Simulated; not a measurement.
# BP (P6_3mc): comparison of functionals at one structure from a Python script

How far apart do the functionals lie for BP (P6_3mc) at one structure? The task is a comparison of functionals at one structure, for BP (P6_3mc).

All numbers are computed with the Python package of the program. The levels of theory stand in the script.

**1. The system**

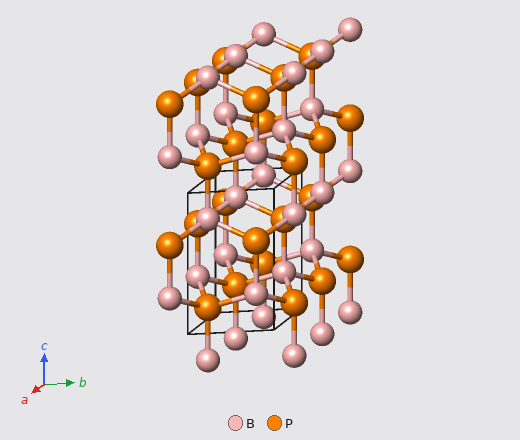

The structure that the script starts from, seen slightly off an axis (boron pink, phosphorus orange). 3×2×2 cells are drawn. Atoms on cell faces are repeated.

The script holds or builds the structure itself.

**2. The code**

The input, run_xc.py:

```python
"""One structure of BP under several functionals."""

import dft as az
from pymatgen.core import Lattice, Structure
from pymatgen.io.ase import AseAtomsAdaptor
from tabulate import tabulate

pmg_structure = Structure(
    Lattice([(3.188316, 0.0, 0.0), (-1.594158, 2.761162, 0.0), (0.0, 0.0, 5.290074)]),
    ["B", "B", "P", "P"],
    [
        (2 / 3, 1 / 3, 0.500407),
        (1 / 3, 2 / 3, 0.000407),
        (2 / 3, 1 / 3, 0.874593),
        (1 / 3, 2 / 3, 0.374593),
    ],
)
xtal = az.Crystal.from_ase(AseAtomsAdaptor.get_atoms(pmg_structure))

job = xtal.calculation().basis(510).occupations("fixed").kpoints(6, 6, 4).stress()

rows = []
for value in ["lda", "pbesol", "blyp"]:
    rep = job.functional(value).run(threads=1, backend="cpu").report
    rows.append((value, rep["free_energy_ev"] / len(rep["lattice"]["sites"]), rep["n_iterations"], sum(rep["stress_gpa"][i][i] for i in range(3)) / 3, rep["n_kpoints"]))

print(tabulate(rows, headers=["functional", "F/atom (eV)", "iterations", "P (GPa)", "k-points"], floatfmt=".4f", tablefmt="grid"))
```

**3. The calls as engine input**

The package turns the script's settings into the engine's input (first run):

```yaml
crystal:
  lattice:
    - [3.188316, 0.0, 0.0]
    - [-1.594158, 2.761162, 0.0]
    - [0.0, 0.0, 5.290074]
  atoms:
    - { symbol: B, position: [0.6666666666666666, 0.3333333333333333, 0.500407] }
    - { symbol: B, position: [0.3333333333333333, 0.6666666666666666, 0.000407] }
    - { symbol: P, position: [0.6666666666666666, 0.3333333333333333, 0.8745930000000001] }
    - { symbol: P, position: [0.3333333333333333, 0.6666666666666666, 0.374593] }
basis:
  ecutwfc: 510.0
kpoints:
  mp_grid:
    grid: [6, 6, 4]
hamiltonian:
  xc: lda
scf:
  occupations:
    method: fixed
output:
  stress: true
```

**4. The run**

Launch:

```console
$ python run_xc.py
```

Log:

```text
+--------------+---------------+--------------+-----------+------------+
| functional   |   F/atom (eV) |   iterations |   P (GPa) |   k-points |
+==============+===============+==============+===========+============+
| lda          |     -438.3003 |            6 |   -4.6489 |         21 |
+--------------+---------------+--------------+-----------+------------+
| pbesol       |     -446.7803 |            6 |   -1.3659 |         21 |
+--------------+---------------+--------------+-----------+------------+
| blyp         |     -458.3803 |            6 |    6.7281 |         21 |
+--------------+---------------+--------------+-----------+------------+
```

Run time: 4.5 s. Hardware: 1 thread of Arm Neoverse V2, shared host; peak memory 0.42 GiB.

**5. Inputs of later runs**

The engine's inputs for the other runs:

Run 2, against run 1:

```diff
@@ -17 +17 @@
-  xc: lda
+  xc: pbesol
```

Run 3, against run 1:

```diff
@@ -17 +17 @@
-  xc: lda
+  xc: blyp
```

**6. The runs side by side**

From the records of these 3 runs:

```tsv
run	functional	energy (eV/atom)	pressure (GPa)	gap on the mesh (eV)	SCF cycles	CPU time (s)
1	lda	-438.3003	-4.65	0.91	6	1.1
2	pbesol	-446.7803	-1.37	0.86	6	1.2
3	blyp	-458.3803	6.73	1.37	6	1.2
```

Totals hang on method, basis and potentials, so only like runs compare.

**7. Outcome**

| quantity | value |
| --- | --- |
| runs compared | 3 |
| pressure at this cell | -4.6 (lda) to 6.7 GPa (blyp) |
| gap on the mesh | 0.86 (pbesol) to 1.37 eV (blyp) |

From lowest to highest: LDA (-4.6 GPa), PBEsol (-1.4 GPa) and BLYP (6.7 GPa). At a fixed cell a lower pressure usually means a smaller equilibrium volume, so LDA prefers the smallest cell and BLYP the largest. Gaps by band count in the reports: LDA 0.91 eV, PBEsol 0.86 eV and BLYP 1.37 eV (Kohn-Sham values on this mesh, as a rule under measured gaps). Reading the output:
- Pressure is positive in compression.
- The structure comes from a database of computed cells and needn't be a stable or known phase.
- Total energies of different functionals can't be compared; pressures, moments and gaps at this one structure can.
